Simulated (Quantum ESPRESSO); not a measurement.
## Run report: InSe, band-structure run (part 1 of 2)

- system: InSe (P6₃/mmc, 8 atoms in the cell)
- method: Kohn-Sham DFT of a periodic cell, PBEsol, GBRV 1.5 PBEsol, no spin polarisation (Quantum ESPRESSO 7.5)

The structure derives from an entry of the Crystallography Open Database.

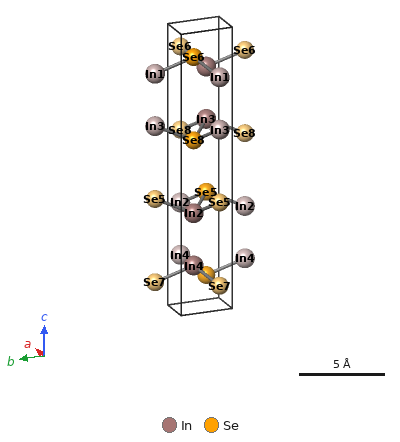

Fig. 1: The structure as given in the input (ball-and-stick view of the cell of the calculation, seen at an oblique angle; neighbours outside the cell are drawn fainter; atoms are numbered from 1 in the order of the input). An atom can appear more than once, as a periodic image.

Input:
```
&CONTROL
  calculation = 'scf'
  prefix = 'pwscf'
  outdir = './tmp'
  pseudo_dir = './pseudo'
  tprnfor = .true.
  tstress = .true.
  disk_io = 'low'
/
&SYSTEM
  ibrav = 0
  celldm(1) = 8
  nat = 8
  ntyp = 2
  ecutwfc = 56
  ecutrho = 448
  nbnd = 50
  occupations = 'smearing'
  smearing = 'fd'
  degauss = 0.00367493
/
&ELECTRONS
  conv_thr = 1.6d-09
  electron_maxstep = 120
  mixing_beta = 0.5
/
ATOMIC_SPECIES
In   114.8180 in_pbesol_v1.4.uspp.F.UPF
Se    78.9710 se_pbesol_v1.uspp.F.UPF
CELL_PARAMETERS alat
  0.9566738505918   0.0000000000000   0.0000000000000
 -0.4783369252959   0.8285038577424   0.0000000000000
  0.0000000000000   0.0000000000000   3.9991329112393
ATOMIC_POSITIONS crystal
In     0.6666666667    0.3333333333    0.8430000000
In     0.3333333333    0.6666666667    0.3430000000
In     0.6666666667    0.3333333333    0.6570000000
In     0.3333333333    0.6666666667    0.1570000000
Se     0.6666666667    0.3333333333    0.3980000000
Se     0.3333333333    0.6666666667    0.8980000000
Se     0.6666666667    0.3333333333    0.1020000000
Se     0.3333333333    0.6666666667    0.6020000000
K_POINTS automatic
8 8 2 0 0 0
```

File bands.in:
```
&CONTROL
  calculation = 'bands'
  prefix = 'pwscf'
  outdir = './tmp'
  pseudo_dir = './pseudo'
  disk_io = 'low'
  verbosity = 'high'
/
&SYSTEM
  ibrav = 0
  celldm(1) = 8
  nat = 8
  ntyp = 2
  ecutwfc = 56
  ecutrho = 448
  nbnd = 50
  occupations = 'smearing'
  smearing = 'fd'
  degauss = 0.00367493
/
&ELECTRONS
  conv_thr = 1d-08
  electron_maxstep = 120
  mixing_beta = 0.5
  diago_full_acc = .true.
  startingwfc = 'random'
/
ATOMIC_SPECIES
In   114.8180 in_pbesol_v1.4.uspp.F.UPF
Se    78.9710 se_pbesol_v1.uspp.F.UPF
CELL_PARAMETERS alat
  0.9566738505918   0.0000000000000   0.0000000000000
 -0.4783369252959   0.8285038577424   0.0000000000000
  0.0000000000000   0.0000000000000   3.9991329112393
ATOMIC_POSITIONS crystal
In     0.6666666667    0.3333333333    0.8430000000
In     0.3333333333    0.6666666667    0.3430000000
In     0.6666666667    0.3333333333    0.6570000000
In     0.3333333333    0.6666666667    0.1570000000
Se     0.6666666667    0.3333333333    0.3980000000
Se     0.3333333333    0.6666666667    0.8980000000
Se     0.6666666667    0.3333333333    0.1020000000
Se     0.3333333333    0.6666666667    0.6020000000
K_POINTS crystal
60
 0.0000000000  0.0000000000  0.0000000000 1
 0.0555555556  0.0000000000  0.0000000000 1
 0.1111111111  0.0000000000  0.0000000000 1
 0.1666666667  0.0000000000  0.0000000000 1
 0.2222222222  0.0000000000  0.0000000000 1
 0.2777777778  0.0000000000  0.0000000000 1
 0.3333333333  0.0000000000  0.0000000000 1
 0.3888888889  0.0000000000  0.0000000000 1
 0.4444444444  0.0000000000  0.0000000000 1
 0.5000000000  0.0000000000  0.0000000000 1
 0.4666666667  0.0666666667  0.0000000000 1
 0.4333333333  0.1333333333  0.0000000000 1
 0.4000000000  0.2000000000  0.0000000000 1
 0.3666666667  0.2666666667  0.0000000000 1
 0.3333333333  0.3333333333  0.0000000000 1
 0.3030303030  0.3030303030  0.0000000000 1
 0.2727272727  0.2727272727  0.0000000000 1
 0.2424242424  0.2424242424  0.0000000000 1
 0.2121212121  0.2121212121  0.0000000000 1
 0.1818181818  0.1818181818  0.0000000000 1
 0.1515151515  0.1515151515  0.0000000000 1
 0.1212121212  0.1212121212  0.0000000000 1
 0.0909090909  0.0909090909  0.0000000000 1
 0.0606060606  0.0606060606  0.0000000000 1
 0.0303030303  0.0303030303  0.0000000000 1
 0.0000000000  0.0000000000  0.0000000000 1
 0.0000000000  0.0000000000  0.5000000000 1
 0.0500000000  0.0000000000  0.5000000000 1
 0.1000000000  0.0000000000  0.5000000000 1
 0.1500000000  0.0000000000  0.5000000000 1
 0.2000000000  0.0000000000  0.5000000000 1
 0.2500000000  0.0000000000  0.5000000000 1
 0.3000000000  0.0000000000  0.5000000000 1
 0.3500000000  0.0000000000  0.5000000000 1
 0.4000000000  0.0000000000  0.5000000000 1
 0.4500000000  0.0000000000  0.5000000000 1
 0.5000000000  0.0000000000  0.5000000000 1
 0.4666666667  0.0666666667  0.5000000000 1
 0.4333333333  0.1333333333  0.5000000000 1
 0.4000000000  0.2000000000  0.5000000000 1
 0.3666666667  0.2666666667  0.5000000000 1
 0.3333333333  0.3333333333  0.5000000000 1
 0.3076923077  0.3076923077  0.5000000000 1
 0.2820512821  0.2820512821  0.5000000000 1
 0.2564102564  0.2564102564  0.5000000000 1
 0.2307692308  0.2307692308  0.5000000000 1
 0.2051282051  0.2051282051  0.5000000000 1
 0.1794871795  0.1794871795  0.5000000000 1
 0.1538461538  0.1538461538  0.5000000000 1
 0.1282051282  0.1282051282  0.5000000000 1
 0.1025641026  0.1025641026  0.5000000000 1
 0.0769230769  0.0769230769  0.5000000000 1
 0.0512820513  0.0512820513  0.5000000000 1
 0.0256410256  0.0256410256  0.5000000000 1
 0.0000000000  0.0000000000  0.5000000000 1
 0.5000000000  0.0000000000  0.5000000000 1
 0.5000000000  0.0000000000  0.2500000000 1
 0.5000000000  0.0000000000  0.0000000000 1
 0.3333333333  0.3333333333  0.0000000000 1
 0.3333333333  0.3333333333  0.5000000000 1
```

Command:
```bash
OMP_NUM_THREADS=1 mpirun -n 2 pw.x -nk 2 -in pw.in > pw.out
OMP_NUM_THREADS=1 mpirun -n 2 pw.x -nk 2 -in bands.in > bands.out
```

Output:
```
This program is part of the open-source Quantum ESPRESSO suite
     for quantum simulation of materials; please cite
         "P. Giannozzi et al., J. Phys.:Condens. Matter 21 395502 (2009);
         "P. Giannozzi et al., J. Phys.:Condens. Matter 29 465901 (2017);
         "P. Giannozzi et al., J. Chem. Phys. 152 154105 (2020);
          URL
     in publications or presentations arising from this work. More details at

     Message from routine setup:
     using ibrav=0 with symmetry is DISCOURAGED, use correct ibrav instead

     K-points division:     npool     =       2
     Subspace diagonalization in iterative solution of the eigenvalue problem:
     a serial algorithm will be used

     G-vector sticks info
     --------------------
     sticks:   dense  smooth     PW     G-vecs:    dense   smooth      PW
     Sum        1801     913    253               259883    91965   14037

     Using Slab Decomposition

     bravais-lattice index     =            0
     lattice parameter (alat)  =       8.0000  a.u.
     unit-cell volume          =    1622.9093 (a.u.)^3
     number of atoms/cell      =            8
     number of atomic types    =            2
     number of electrons       =        76.00
     number of Kohn-Sham states=           50
     kinetic-energy cutoff     =      56.0000  Ry
     charge density cutoff     =     448.0000  Ry
     scf convergence threshold =      1.6E-09
     mixing beta               =       0.5000
     number of iterations used =            8  plain     mixing
     Exchange-correlation= SLA  PW   PSX  PSC
                           (   1   4  10   8   0   0   0)

     celldm(1)=   8.000000  celldm(2)=   0.000000  celldm(3)=   0.000000
     celldm(4)=   0.000000  celldm(5)=   0.000000  celldm(6)=   0.000000

     crystal axes: (cart. coord. in units of alat)
               a(1) = (   0.956674   0.000000   0.000000 )
               a(2) = (  -0.478337   0.828504   0.000000 )
               a(3) = (   0.000000   0.000000   3.999133 )

     reciprocal axes: (cart. coord. in units 2 pi/alat)
               b(1) = (  1.045288  0.603497 -0.000000 )
               b(2) = (  0.000000  1.206995  0.000000 )
               b(3) = (  0.000000 -0.000000  0.250054 )

     PseudoPot. # 1 for In read from file:
     in_pbesol_v1.4.uspp.F.UPF
     Pseudo is Ultrasoft + core correction, Zval = 13.0
     Generated by new atomic code, or converted to UPF format
     Using radial grid of  889 points,  6 beta functions with:
                l(1) =   0
                l(2) =   0
                l(3) =   1
                l(4) =   1
                l(5) =   2
                l(6) =   2
     Q(r) pseudized with  6 coefficients,  rinner =    1.400   1.400   1.400
                                                       1.400   1.400

     PseudoPot. # 2 for Se read from file:
     se_pbesol_v1.uspp.F.UPF
     Pseudo is Ultrasoft + core correction, Zval =  6.0
     Generated by new atomic code, or converted to UPF format
     Using radial grid of  877 points,  6 beta functions with:
                l(1) =   0
                l(2) =   0
                l(3) =   1
                l(4) =   1
                l(5) =   2
                l(6) =   2
     Q(r) pseudized with  8 coefficients,  rinner =    1.300   1.300   1.300
                                                       1.300   1.300

     atomic species   valence    mass     pseudopotential
     In               13.00   114.81800     In( 1.00)
     Se                6.00    78.97100     Se( 1.00)

     24 Sym. Ops., with inversion, found (12 have fractional translation)

   Cartesian axes

     site n.     atom                  positions (alat units)
         1        In     tau(   1) = (   0.4783369   0.2761680   3.3712690  )
         2        In     tau(   2) = (  -0.0000000   0.5523359   1.3717026  )
         3        In     tau(   3) = (   0.4783369   0.2761680   2.6274303  )
         4        In     tau(   4) = (  -0.0000000   0.5523359   0.6278639  )
         5        Se     tau(   5) = (   0.4783369   0.2761680   1.5916549  )
         6        Se     tau(   6) = (  -0.0000000   0.5523359   3.5912214  )
         7        Se     tau(   7) = (   0.4783369   0.2761680   0.4079116  )
         8        Se     tau(   8) = (  -0.0000000   0.5523359   2.4074780  )

     number of k points=    20  Fermi-Dirac smearing, width (Ry)=  0.0037
                       cart. coord. in units 2pi/alat
        k(    1) = (   0.0000000   0.0000000   0.0000000), wk =   0.0156250
        k(    2) = (   0.0000000   0.0000000  -0.1250271), wk =   0.0156250
        k(    3) = (   0.0000000   0.1508744   0.0000000), wk =   0.0937500
        k(    4) = (   0.0000000   0.1508744  -0.1250271), wk =   0.0937500
        k(    5) = (   0.0000000   0.3017487   0.0000000), wk =   0.0937500
        k(    6) = (   0.0000000   0.3017487  -0.1250271), wk =   0.0937500
        k(    7) = (   0.0000000   0.4526231   0.0000000), wk =   0.0937500
        k(    8) = (   0.0000000   0.4526231  -0.1250271), wk =   0.0937500
        k(    9) = (   0.0000000  -0.6034975   0.0000000), wk =   0.0468750
        k(   10) = (   0.0000000  -0.6034975  -0.1250271), wk =   0.0468750
        k(   11) = (   0.1306610   0.2263116   0.0000000), wk =   0.0937500
        k(   12) = (   0.1306610   0.2263116  -0.1250271), wk =   0.0937500
        k(   13) = (   0.1306610   0.3771859   0.0000000), wk =   0.1875000
        k(   14) = (   0.1306610   0.3771859  -0.1250271), wk =   0.1875000
        k(   15) = (   0.1306610   0.5280603   0.0000000), wk =   0.1875000
        k(   16) = (   0.1306610   0.5280603  -0.1250271), wk =   0.1875000
        k(   17) = (   0.2613221   0.4526231   0.0000000), wk =   0.0937500
        k(   18) = (   0.2613221   0.4526231  -0.1250271), wk =   0.0937500
        k(   19) = (   0.2613221   0.6034975   0.0000000), wk =   0.0937500
        k(   20) = (   0.2613221   0.6034975  -0.1250271), wk =   0.0937500

     Dense  grid:   259883 G-vectors     FFT dimensions: (  54,  54, 216)

     Smooth grid:    91965 G-vectors     FFT dimensions: (  40,  40, 160)

     Initial potential from superposition of free atoms

     starting charge      69.9997, renormalised to      76.0000
     Starting wfcs are   52 randomized atomic wfcs

     Self-consistent Calculation

     iteration #  1     ecut=    56.00 Ry     beta= 0.50
     Davidson diagonalization with overlap
     ethr =  1.00E-02,  avg # of iterations =  4.4

     total energy              =    -703.46660883 Ry
     estimated scf accuracy    <       8.35312261 Ry

     iteration #  2     ecut=    56.00 Ry     beta= 0.50
     Davidson diagonalization with overlap
     ethr =  1.00E-02,  avg # of iterations =  2.0

     total energy              =    -706.06578268 Ry
     estimated scf accuracy    <       0.43259664 Ry

     iteration #  3     ecut=    56.00 Ry     beta= 0.50
     Davidson diagonalization with overlap
     ethr =  5.69E-04,  avg # of iterations =  2.0

     total energy              =    -706.12449156 Ry
     estimated scf accuracy    <       0.02552863 Ry

     iteration #  4     ecut=    56.00 Ry     beta= 0.50
     Davidson diagonalization with overlap
     ethr =  3.36E-05,  avg # of iterations =  6.1

     total energy              =    -706.12757963 Ry
     estimated scf accuracy    <       0.01049838 Ry

     iteration #  5     ecut=    56.00 Ry     beta= 0.50
     Davidson diagonalization with overlap
     ethr =  1.38E-05,  avg # of iterations =  2.5

     total energy              =    -706.12920804 Ry
     estimated scf accuracy    <       0.00078784 Ry

     iteration #  6     ecut=    56.00 Ry     beta= 0.50
     Davidson diagonalization with overlap
     c_bands:  1 eigenvalues not converged
     ethr =  1.04E-06,  avg # of iterations =  5.2

     total energy              =    -706.12941463 Ry
     estimated scf accuracy    <       0.00001913 Ry

     iteration #  7     ecut=    56.00 Ry     beta= 0.50
     Davidson diagonalization with overlap
     ethr =  2.52E-08,  avg # of iterations =  5.8

     total energy              =    -706.12943936 Ry
     estimated scf accuracy    <       0.00000332 Ry

     iteration #  8     ecut=    56.00 Ry     beta= 0.50
     Davidson diagonalization with overlap
     ethr =  4.36E-09,  avg # of iterations =  2.1

     total energy              =    -706.12944022 Ry
     estimated scf accuracy    <       0.00000011 Ry

     iteration #  9     ecut=    56.00 Ry     beta= 0.50
     Davidson diagonalization with overlap
     ethr =  1.49E-10,  avg # of iterations =  4.2

     total energy              =    -706.12944028 Ry
     estimated scf accuracy    <       0.00000003 Ry

     iteration # 10     ecut=    56.00 Ry     beta= 0.50
     Davidson diagonalization with overlap
     ethr =  3.97E-11,  avg # of iterations =  2.5

     total energy              =    -706.12944029 Ry
     estimated scf accuracy    <          6.5E-09 Ry

     iteration # 11     ecut=    56.00 Ry     beta= 0.50
     Davidson diagonalization with overlap
     ethr =  8.59E-12,  avg # of iterations =  2.7

     End of self-consistent calculation

          k = 0.0000 0.0000 0.0000 ( 11447 PWs)   bands (ev):

    -8.9640  -8.9506  -8.8706  -8.8503  -8.7468  -8.7468  -8.7465  -8.7465
    -8.7272  -8.7272  -8.7269  -8.7269  -8.5449  -8.5449  -8.5448  -8.5448
    -8.4741  -8.4741  -8.4739  -8.4739  -7.8262  -7.6977  -7.6413  -7.5109
     0.4818   0.8269   1.9780   2.6845   3.9781   3.9781   4.0387   4.0387
     4.0777   4.0777   4.1398   4.1398   4.8786   5.8154   6.2075   6.6243
     7.4374   7.7925  10.0193  10.0193  10.1678  10.1678  10.6588  10.6588
    10.8571  10.8572

          k = 0.0000 0.0000-0.1250 ( 11440 PWs)   bands (ev):

    -8.9579  -8.9579  -8.8599  -8.8599  -8.7467  -8.7467  -8.7467  -8.7467
    -8.7270  -8.7270  -8.7270  -8.7270  -8.5448  -8.5448  -8.5448  -8.5448
    -8.4740  -8.4740  -8.4740  -8.4740  -7.7820  -7.7820  -7.5560  -7.5560
     0.6271   0.6271   2.3364   2.3364   3.9998   3.9998   3.9998   3.9998
     4.1174   4.1174   4.1174   4.1174   5.2780   5.2780   6.5050   6.5050
     7.6144   7.6144  10.0831  10.0831  10.0831  10.0831  10.7682  10.7682
    10.7682  10.7683
```

Run time: the PBEsol band structure behind this (8 atoms in its input) took 16 min (wall time) on 2 MPI ranks of Arm Neoverse V2. The host was shared, so the time is rough.
